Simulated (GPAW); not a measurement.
# Al K ELNES/XANES of AlP (F-43m) from DFT, part 2 of 4

How does the Al K edge of AlP (F-43m) move when the bonds are compressed or stretched?

GPAW 26.7.0; X-ray absorption from dipole matrix elements to empty bands, plane-wave PAW LDA.

So far. Step 2 (The field without a hole): The mesh shows a gap of 1.44 eV, so the hole is first treated in a charged cell, without the excited electron.

The database entry behind the starting cell differs from later determinations by our own check (0.1 to 0.3 % short, probably kX units), so it need not match the best structure at ambient conditions.

## 4. Spectrum with FCH, Al atom 2

The holes are 5.5 Å apart. In GPAW the data set carries the hole's charge, so charge=0 means a charged cell and charge=-1 a neutral one. The excited electron is left out and a uniform background balances the charge. After the field has converged, empty bands are computed with the density fixed and the dipole matrix elements are summed.

The absorber has 4 P at 2.36 Å (tetrahedral, site symmetry -43m).

File xas.py:

```python
import numpy as np
from ase import Atoms
from ase.parallel import parprint, paropen
from gpaw import GPAW, PW, FermiDirac, Mixer, MixerDif, setup_paths
from gpaw.test import gen
setup_paths.insert(0, '.')
gen('Al', name='fch1s', xcname='LDA', corehole=(1, 0, 1), write_xml=True)
from gpaw.mpi import world
world.barrier()

atoms = Atoms('P4Al4',
    cell=[[0, -5.451, 0],
     [-5.451, 0, 0],
     [0, 0, -5.451]],
    scaled_positions=[[0.25, 0.25, 0.25],
     [0.75, 0.25, 0.75],
     [0.25, 0.75, 0.75],
     [0.75, 0.75, 0.25],
     [0, 0, 0],
     [0.5, 0, 0.5],
     [0, 0.5, 0.5],
     [0.5, 0.5, 0]],
    pbc=True)
atoms.calc = calc = GPAW(legacy_gpaw=True, mode=PW(430, force_complex_dtype=True), xc='LDA', setups={4: 'fch1s'},
    kpts={'size': (3, 3, 3), 'gamma': True}, occupations=FermiDirac(0.02),
    charge=0, mixer=Mixer(0.1, 5, 50), maxiter=150,
    convergence={'density': 0.0001, 'eigenstates': 1e-6}, txt='scf.txt')
energy = atoms.get_potential_energy() + calc.get_reference_energy()
ef = calc.get_fermi_level()
out = dict(energy=energy, fermi=ef, forces=atoms.get_forces().tolist())
parprint(f'all-electron energy {energy:.4f} eV, Fermi level {ef:.4f} eV')
ev = np.array([[calc.get_eigenvalues(k, s) for k in range(len(calc.get_ibz_k_points()))] for s in range(calc.get_number_of_spins())])
out['homo'], out['lumo'], out['counts'] = ev[ev < ef].max(), ev[ev > ef].min(), sorted(set((ev < ef).sum((0, 2)).tolist()))
out['filled'] = (ev[:, 0] < ef).sum(1).tolist()

from ase.units import Ha
from gpaw.xas import dipole_matrix_elements
nb = int(calc.get_number_of_electrons() / 2) + 99
top, nb = nb, nb + 8 + nb // 12
nscf = calc.fixed_density(kpts={'size': (5, 5, 5), 'gamma': True}, nbands=nb,
    convergence={'bands': top, 'eigenstates': 5e-3}, maxiter=60, txt='nscf.txt')
cell = atoms.cell.array
ops = [cell.T @ U.T @ np.linalg.inv(cell.T) for U in nscf.wfs.kd.symmetry.op_scc]
filled = [16]  # bands filled in the ground state, by spin
E = np.arange(-6, 34, 0.1)
fwhm = np.interp(E, [4, 25], [0.9, 3.5])
Y, X, zero, highest = 0, 0, 1e9, 1e9
for spin in range(nscf.get_number_of_spins()):
    wfs = nscf.wfs
    mine = wfs.bd.get_slice()  # this rank's bands
    A = dipole_matrix_elements(wfs.setups[4])
    eps = np.zeros((wfs.kd.nibzkpts, nb))
    d = np.zeros((3, A.shape[1], wfs.kd.nibzkpts, nb), complex)
    for kpt in wfs.kpt_u:
        if kpt.s == spin and 4 in kpt.P_ani:
            eps[kpt.k, mine] = kpt.eps_n * Ha
            d[:, :, kpt.k, mine] = (kpt.weight * wfs.nspins / 2) ** 0.5 * np.inner(A, kpt.P_ani[4])
    world.sum(eps)
    world.sum(d)
    T = np.einsum('amkn,bmkn->abkn', d, d.conj()).real
    T = sum(np.einsum('ai,ijkn,bj->abkn', R, T, R) for R in ops) / len(ops)
    empty = np.ones_like(eps, bool) & (np.arange(nb) >= filled[spin])
    zero, highest = min(zero, eps[empty].min()), min(highest, eps[:, top - 1].min())
    lines = [(eps, T, empty)] if spin == 0 else lines + [(eps, T, empty)]
for eps, T, empty in lines:
    f = np.einsum('aakn->akn', T).reshape(3, -1)
    x = eps.ravel() - zero
    w = np.interp(x, E, fwhm) / 2.35482
    g = np.exp(-0.5 * ((E[:, None] - x) / w) ** 2) / (w * (2 * np.pi) ** 0.5)
    Y = Y + (f * empty.ravel()) @ g.T
    X = X + (f * ~empty.ravel()) @ g.T
out.update(E=E.round(2).tolist(), xas=Y.tolist(), xes=X.tolist(), zero=zero, valid=highest - zero, nk=len(eps), nb=nb)
for i in range(0, len(E), 10):
    parprint(f'{E[i]:7.2f}', *(f'{v:10.3e}' for v in Y[:, i]))
import json
with paropen('out.json', 'w') as f:
    json.dump(out, f)
```

Run with:

```sh
OMP_NUM_THREADS=1 mpirun -n 4 gpaw python xas.py
```

Numbers of over 12 decimals in the logs are rounded to 6 here.

The log of the run:

```text
Input parameters:
  convergence: {density: 0.0001,
                eigenstates: 1e-06}
  kpts: {gamma: True,
         size: (3, 3, 3)}
  maxiter: 150
  mixer: {backend: pulay,
          beta: 0.1,
          method: separate,
          nmaxold: 5,
          weight: 50}
  mode: {ecut: 430.0,
         force_complex_dtype: True,
         name: pw}
  occupations: {fixmagmom: False,
                name: fermi-dirac,
                width: 0.02}
  setups: {4: fch1s}

Initialize ...

[... PAW data sets ...]

Reference energy: -61831.069808  # eV

Spin-paired calculation

[... convergence settings ...]
Symmetries present (total): 24
  [... symmetry matrices ...]

27 k-points: 3 x 3 x 3 Monkhorst-Pack grid
4 k-points in the irreducible part of the Brillouin zone
       k-points in crystal coordinates                weights
   0:     0.00000000    0.00000000    0.00000000          1/27
   1:     0.33333333    0.00000000    0.00000000          6/27
   2:     0.33333333    0.33333333    0.00000000         12/27
   3:     0.33333333    0.33333333    0.33333333          8/27

Wave functions: Plane wave expansion
  Cutoff energy: 430.000 eV
  Number of coefficients (min, max): 3239, 3289
  Pulay-stress correction: 0.000000 eV/Ang^3 (de/decut=0.000000)
  Using FFTW library
  Wavefunction extrapolation:
    Improved wavefunction reuse through dual PAW basis

Occupation numbers: Fermi-Dirac:
  width: 0.0200  # eV

Eigensolver
   Davidson(niter=2)

Densities:
  Coarse grid: 27*27*27 grid
  Fine grid: 54*54*54 grid
  Total Charge: 1.000000

Density mixing:
  Method: separate
  Backend: pulay
  Linear mixing parameter: 0.1
  old densities: 5
  Width of damping distribution: 1.1
  Damping of long wavelength oscillations: 50

[... Hamiltonian set-up ...]
Number of atoms: 8
Number of atomic orbitals: 32
Number of bands in calculation: 24
Number of valence electrons: 32
Bands to converge: occupied

... initialized

Initializing position-dependent things.

Density initialized from atomic densities
Creating initial wave functions:
  24 bands from LCAO basis set

                    Al
           Al
                P
             Al
       P
                  Al
         P
              P

Atomic positions and initial magnetic moments

Positions:
   0 P     -1.362750   -1.362750   -1.362750    ( 0.0000,  0.0000,  0.0000)
   1 P     -1.362750   -4.088250   -4.088250    ( 0.0000,  0.0000,  0.0000)
   2 P     -4.088250   -1.362750   -4.088250    ( 0.0000,  0.0000,  0.0000)
   3 P     -4.088250   -4.088250   -1.362750    ( 0.0000,  0.0000,  0.0000)
   4 Al     0.000000    0.000000    0.000000    ( 0.0000,  0.0000,  0.0000)
   5 Al     0.000000   -2.725500   -2.725500    ( 0.0000,  0.0000,  0.0000)
   6 Al    -2.725500    0.000000   -2.725500    ( 0.0000,  0.0000,  0.0000)
   7 Al    -2.725500   -2.725500    0.000000    ( 0.0000,  0.0000,  0.0000)

Unit cell:
           periodic     x           y           z      points  spacing
  1. axis:    yes    0.000000   -5.451000    0.000000    27     0.2019
  2. axis:    yes   -5.451000    0.000000    0.000000    27     0.2019
  3. axis:    yes    0.000000    0.000000   -5.451000    27     0.2019

  Lengths:   5.451000   5.451000   5.451000
  Angles:   90.000000  90.000000  90.000000

Effective grid spacing dv^(1/3) = 0.2019

iter:   1   -61.776451
iter:   2   -60.838882   -1.65  -0.75
iter:   3   -59.845336   -1.23  -0.81
iter:   4   -59.783390   -2.37  -1.06
iter:   5   -59.750558   -2.45  -1.19
iter:   6   -59.753998   -2.50  -1.68
iter:   7   -59.733548   -2.60  -1.82
iter:   8   -59.725950   -3.80  -2.09
iter:   9   -59.727719c  -3.69  -2.50
iter:  10   -59.725892c  -4.68  -2.37
iter:  11   -59.726410c  -5.35  -2.66
iter:  12   -59.725510c  -4.36  -2.53
iter:  13   -59.725513c  -5.92  -3.12
iter:  14   -59.725483c  -5.79  -3.25
iter:  15   -59.725482c  -7.06c -3.96
iter:  16   -59.725482c  -8.02c -4.25c

Converged after 16 iterations.

Dipole moment: (-0.000000, -0.000000, -0.000000) |e|*Ang

Energy contributions relative to reference atoms: (reference = -61831.069808)

Kinetic:        +29.918401
Potential:      -41.991500
External:        +0.000000
XC:             -47.543500
Entropy (-ST):   -0.000000
Local:           -0.108884
SIC:             +0.000000
--------------------------
Free energy:    -59.725482
Extrapolated:   -59.725482

Showing only first 2 kpts
 Kpt  Band  Eigenvalues  Occupancy
  0    14      4.07457    2.00000
  0    15      4.07457    2.00000
  0    16      5.48398    0.00000
  0    17      5.55372    0.00000

  1    14      3.31051    2.00000
  1    15      3.31051    2.00000
  1    16      5.90579    0.00000
[...]
Fermi level: 4.56833

Gap: 1.409 eV
Transition (v -> c):
  (s=0, k=0, n=15, [0.00, 0.00, 0.00]) -> (s=0, k=0, n=16, [0.00, 0.00, 0.00])
No difference between direct/indirect transitions

Forces in eV/Ang:
  0 P     0.44346    0.44346    0.44346
  1 P     0.44346   -0.44346   -0.44346
  2 P    -0.44346    0.44346   -0.44346
  3 P    -0.44346   -0.44346    0.44346
  4 Al    0.00000   -0.00000    0.00000
  5 Al   -0.00000   -0.00000   -0.00000
  6 Al   -0.00000    0.00000    0.00000
  7 Al    0.00000   -0.00000   -0.00000
Scalar-relativistic atomic LDA calculation for Al (Aluminium, Z=13)
Core hole in 1s state (1s occupation: 1.0)
450 radial gridpoints.
|------------------------------------------------|
|------------------------------------------------|
[... the atom generator's iteration count ...]

Energy contributions:
-------------------------
Kinetic:     +183.893595
XC:           -14.209497
Potential:   -353.628519
-------------------------
Total:       -183.944421

state      eigenvalue         ekin         rmax
-----------------------------------------------
1s^1.0 :   -60.362648    82.057235        0.077
2s^2.0 :    -5.188665    12.296859        0.473
2p^6.0 :    -3.893101    12.072890        0.390
3s^2.0 :    -0.683483     1.740987        1.779
3p^1.0 :    -0.437761     1.323330        2.009
-----------------------------------------------
(units: Bohr and Hartree)

Generating PAW setup
Kinetic energy of the core from tauc = 179.402319
Cutoffs:
rc(s)=2.050
rc(p)=2.050
rc(d)=2.050
rc(vbar)=1.845
rc(comp)=2.050
rc(nct)=2.050

Kinetic energy of the core states: 179.088292
Charge: 1.0
Core electrons: 9.0
Valence electrons: 3.0
Pseudo-core charge: 0.169630
Shape function alpha=2.380
Pseudo-electron charge 3.431685
state    eigenvalue         norm
--------------------------------
3s(2) :    -0.683483     1.126964
*s    :     0.316517
3p(1) :    -0.437761     1.008127
*p    :     0.562239
*d    :     0.000000
--------------------------------

Diagonalizing with gridspacing h=0.050

state   all-electron     PAW
-------------------------------
3s:      -0.683483    -0.683641
3p:      -0.437761    -0.437937
*d:                   -0.137096
*f:                   -0.021062
-------------------------------
all-electron energy -61890.7953 eV, Fermi level 4.5683 eV
[...]
31.00  4.734e-06  4.734e-06  4.734e-06
  32.00  4.422e-06  4.422e-06  4.422e-06
  33.00  4.320e-06  4.320e-06  4.320e-06
```

Elapsed: 23 s, on 4 MPI ranks of Arm Neoverse V1, shared host; peak memory 0.23 GiB; 91 s of CPU time.

The Al K spectrum, Al atom 2, full core hole (charged cell) (energy from the lowest empty level; intensity scaled to a mean of 1 over the first 20 eV):

```
E (eV)  intensity
  -2.0       0.00
  -0.5       0.02
   1.0       1.00
   2.5       1.76
   4.0       1.55
   5.5       0.85
   7.0       0.90
   8.5       0.78
  10.0       0.96
  11.5       1.01
  13.0       1.04
  14.5       0.87
  16.0       0.86
  17.5       0.87
  19.0       0.83
  20.5       0.74
  22.0       0.68
  23.5       0.67
  25.0       0.72
  26.5       0.74
  28.0       0.73
  29.5       0.68
```

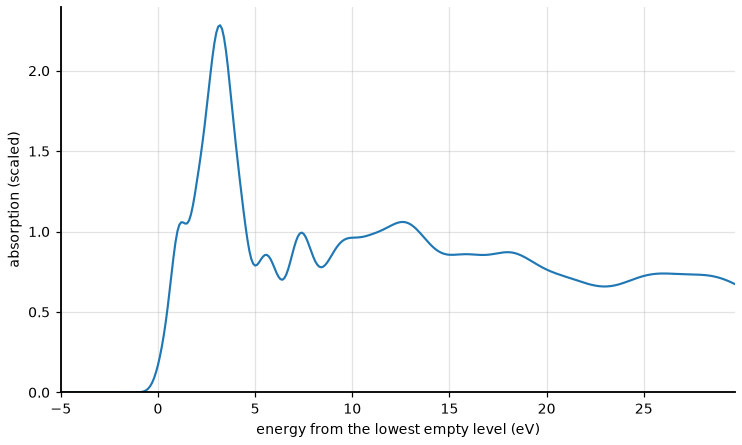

The Al K edge, Al atom 2, full core hole (charged cell): main maxima at 3.2, 7.4 and 12.6 eV.

Main maxima below 24 eV (height): 3.2 eV (2.28), 5.6 eV (0.86), 7.4 eV (0.99) and 12.6 eV (1.06). A K edge sees empty p states on the absorber.

The hole costs E(hole) − E(ground) = 1558.83 eV, and the lowest empty level of the hole cell on the spectrum's mesh lies at 5.48 eV, which puts the zero at 1564.31 eV. One term is added: -13.88 eV, since the hole is spin-paired here and a spin-polarised one costs that much less in the free atom (computed apart). The photon energy is then 1550.43 eV. The tabulated edge of the element is 1559 eV. The functional and the charged cell's background leave an error in such absolute values: in the free atom LDA prices this hole 7.2 eV below PBE (computed apart), and PBE is itself good to a few eV.

## 5. Supercell without a hole, the energy reference

The cell changes for the next run, so it gets a reference energy of its own.

The cell differs from the one that the last finished run ended in (a 5.451 → 5.340 Å, b 5.451 → 5.340 Å, c 5.451 → 5.340 Å).

File scf.py:

```python
import numpy as np
from ase import Atoms
from ase.parallel import parprint, paropen
from gpaw import GPAW, PW, FermiDirac, Mixer, MixerDif, setup_paths
from gpaw.test import gen
setup_paths.insert(0, '.')
gen('Al', name='nch1s', xcname='LDA', corehole=(1, 0, 0), write_xml=True)
from gpaw.mpi import world
world.barrier()

atoms = Atoms('P4Al4',
    cell=[[0, -5.33972388, 0],
     [-5.33972388, 0, 0],
     [0, 0, -5.33972388]],
    scaled_positions=[[0.25, 0.25, 0.25],
     [0.75, 0.25, 0.75],
     [0.25, 0.75, 0.75],
     [0.75, 0.75, 0.25],
     [0, 0, 0],
     [0.5, 0, 0.5],
     [0, 0.5, 0.5],
     [0.5, 0.5, 0]],
    pbc=True)
atoms.calc = calc = GPAW(legacy_gpaw=True, mode=PW(430, force_complex_dtype=True), xc='LDA', setups={4: 'nch1s'},
    kpts={'size': (3, 3, 3), 'gamma': True}, occupations=FermiDirac(0.02),
    charge=0, mixer=Mixer(0.1, 5, 50), maxiter=150,
    convergence={'density': 0.0001, 'eigenstates': 1e-6}, txt='scf.txt')
energy = atoms.get_potential_energy() + calc.get_reference_energy()
ef = calc.get_fermi_level()
out = dict(energy=energy, fermi=ef, forces=atoms.get_forces().tolist())
parprint(f'all-electron energy {energy:.4f} eV, Fermi level {ef:.4f} eV')
ev = np.array([[calc.get_eigenvalues(k, s) for k in range(len(calc.get_ibz_k_points()))] for s in range(calc.get_number_of_spins())])
out['homo'], out['lumo'], out['counts'] = ev[ev < ef].max(), ev[ev > ef].min(), sorted(set((ev < ef).sum((0, 2)).tolist()))
out['filled'] = (ev[:, 0] < ef).sum(1).tolist()
import json
with paropen('out.json', 'w') as f:
    json.dump(out, f)
```

Run with:

```sh
OMP_NUM_THREADS=1 mpirun -n 4 gpaw python scf.py
```

The log of the run:

```text
Input parameters:
  convergence: {density: 0.0001,
                eigenstates: 1e-06}
  kpts: {gamma: True,
         size: (3, 3, 3)}
  maxiter: 150
  mixer: {backend: pulay,
          beta: 0.1,
          method: separate,
          nmaxold: 5,
          weight: 50}
  mode: {ecut: 430.0,
         force_complex_dtype: True,
         name: pw}
  occupations: {fixmagmom: False,
                name: fermi-dirac,
[...]
--------------------------------
3s(2) :    -0.287726     1.053448
*s    :     0.712274
3p(1) :    -0.102289     0.999482
*p    :     0.897711
*d    :     0.000000
--------------------------------

Diagonalizing with gridspacing h=0.050

state   all-electron     PAW
-------------------------------
3s:      -0.287726    -0.287811
3p:      -0.102289    -0.102345
*d:                    0.027274
*f:                    0.064816
-------------------------------
all-electron energy -63449.4837 eV, Fermi level 5.1888 eV
[key lines of the parts left out:]
Converged after 12 iterations.
Dipole moment: (0.000000, 0.000000, 0.000000) |e|*Ang
Free energy:    -45.375210
Fermi level: 5.18881
```

Run time: 4.6 s. Hardware: 4 MPI ranks; peak memory 0.2 GiB.

Reference energy: -63449.484 eV with the cores included.

## 6. Spectrum with FCH, Al atom 2

Shorter bonds are expected to push antibonding states and scattering resonances up, and longer ones down; the cell is scaled to test that.

Changed against the first core-hole run: volume scale from 1 to 0.94.

xas.py: that of step 4 with these lines changed.

```diff
@@ -11,5 +11,5 @@
 atoms = Atoms('P4Al4',
-    cell=[[0, -5.451, 0],
-     [-5.451, 0, 0],
-     [0, 0, -5.451]],
+    cell=[[0, -5.33972388, 0],
+     [-5.33972388, 0, 0],
+     [0, 0, -5.33972388]],
     scaled_positions=[[0.25, 0.25, 0.25],
@@ -37,3 +37,3 @@
 from gpaw.xas import dipole_matrix_elements
-nb = int(calc.get_number_of_electrons() / 2) + 99
+nb = int(calc.get_number_of_electrons() / 2) + 94
 top, nb = nb, nb + 8 + nb // 12
```

Run with:

```sh
OMP_NUM_THREADS=1 mpirun -n 4 gpaw python xas.py
```

The log of the run:

```text
Input parameters:
  convergence: {density: 0.0001,
                eigenstates: 1e-06}
  kpts: {gamma: True,
         size: (3, 3, 3)}
  maxiter: 150
  mixer: {backend: pulay,
          beta: 0.1,
          method: separate,
          nmaxold: 5,
          weight: 50}
  mode: {ecut: 430.0,
         force_complex_dtype: True,
         name: pw}
  occupations: {fixmagmom: False,
                name: fermi-dirac,
[...]
*p    :     0.562239
*d    :     0.000000
--------------------------------

Diagonalizing with gridspacing h=0.050

state   all-electron     PAW
-------------------------------
3s:      -0.683483    -0.683641
3p:      -0.437761    -0.437937
*d:                   -0.137096
*f:                   -0.021062
-------------------------------
all-electron energy -61891.4042 eV, Fermi level 5.1352 eV
[...]
32.00  4.821e-06  4.821e-06  4.821e-06
  33.00  4.396e-06  4.396e-06  4.396e-06
[key lines of the parts left out:]
Converged after 16 iterations.
Dipole moment: (0.000000, 0.000000, 0.000000) |e|*Ang
Free energy:    -60.334388
Fermi level: 5.13515
```

Run time: 22 s. Hardware: 4 MPI ranks; peak memory 0.23 GiB.

```
E (eV)  first run  this run
  -2.0       0.00      0.00
  -1.0       0.00      0.00
   0.0       0.17      0.14
   1.0       1.00      0.89
   2.0       1.31      1.14
   3.0       2.24      1.95
   4.0       1.55      1.72
   5.0       0.79      0.83
   6.0       0.77      0.82
   7.0       0.90      0.71
   8.0       0.84      0.98
   9.0       0.87      0.79
  10.0       0.96      0.95
  11.0       0.98      0.96
  12.0       1.04      1.00
  13.0       1.04      1.06
  14.0       0.92      1.05
  15.0       0.86      0.95
  16.0       0.86      0.92
  17.0       0.86      0.91
  18.0       0.87      0.90
  19.0       0.83      0.90
  20.0       0.76      0.84
  21.0       0.72      0.77
  22.0       0.68      0.72
  23.0       0.66      0.67
  24.0       0.68      0.65
  25.0       0.72      0.68
  26.0       0.74      0.74
  27.0       0.74      0.77
  28.0       0.73      0.76
  29.0       0.71      0.75
```

Against the first run the r.m.s. difference is 9 %. The highest intensity below 16 eV goes from 3.2 eV (2.28) to 3.4 eV (2.13).

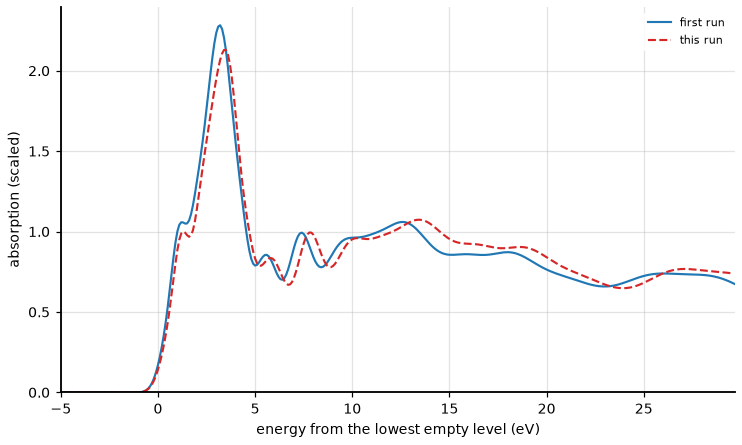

The effect of the change (volume scale from 1 to 0.94).

The photon energy of the zero moves by -0.22 eV.

## 7. Reference energy of the supercell

The cell changes for the next run, so it gets a reference energy of its own.

The cell differs from the one that the last finished run ended in (a 5.340 → 5.396 Å, b 5.340 → 5.396 Å, c 5.340 → 5.396 Å).

scf.py: that of step 5 with these lines changed.

```diff
@@ -11,5 +11,5 @@
 atoms = Atoms('P4Al4',
-    cell=[[0, -5.33972388, 0],
-     [-5.33972388, 0, 0],
-     [0, 0, -5.33972388]],
+    cell=[[0, -5.39593563, 0],
+     [-5.39593563, 0, 0],
+     [0, 0, -5.39593563]],
     scaled_positions=[[0.25, 0.25, 0.25],
```

Run with:

```sh
OMP_NUM_THREADS=1 mpirun -n 4 gpaw python scf.py
```

The log of the run:

```text
Input parameters:
  convergence: {density: 0.0001,
                eigenstates: 1e-06}
  kpts: {gamma: True,
         size: (3, 3, 3)}
  maxiter: 150
  mixer: {backend: pulay,
          beta: 0.1,
          method: separate,
          nmaxold: 5,
          weight: 50}
  mode: {ecut: 430.0,
         force_complex_dtype: True,
         name: pw}
  occupations: {fixmagmom: False,
                name: fermi-dirac,
[...]
--------------------------------
3s(2) :    -0.287726     1.053448
*s    :     0.712274
3p(1) :    -0.102289     0.999482
*p    :     0.897711
*d    :     0.000000
--------------------------------

Diagonalizing with gridspacing h=0.050

state   all-electron     PAW
-------------------------------
3s:      -0.287726    -0.287811
3p:      -0.102289    -0.102345
*d:                    0.027274
*f:                    0.064816
-------------------------------
all-electron energy -63449.6002 eV, Fermi level 4.9017 eV
[key lines of the parts left out:]
Converged after 12 iterations.
Dipole moment: (0.000000, 0.000000, 0.000000) |e|*Ang
Free energy:    -45.491752
Fermi level: 4.90169
```

Run time: 4.6 s. Hardware: 4 MPI ranks; peak memory 0.2 GiB; 18 s of CPU time.

Reference energy: -63449.600 eV with the cores included.

[end of part 2 of 4]

[Banner, clock and machine lines of the logs are left out without a mark of their own.]

[Logs are printed without paths, hosts, clocks, repeated set-up lines and the standing remarks that a program may print on its own settings, such as how far it seeks lower states.]

[Hosts, paths, dates, database ids (printed as entryN), source tags and the programs' standing remarks are cut or masked in the printed files.]

[Lists of maxima count a maximum above −3 eV only where it reaches 4 % of the highest in the window and stands out from its surroundings by 2 % of it (1.5 % where it reaches 55 %); shoulders and weaker maxima are passed over, and of the rest the first, up to two pre-edge ones and the few strongest are named.]
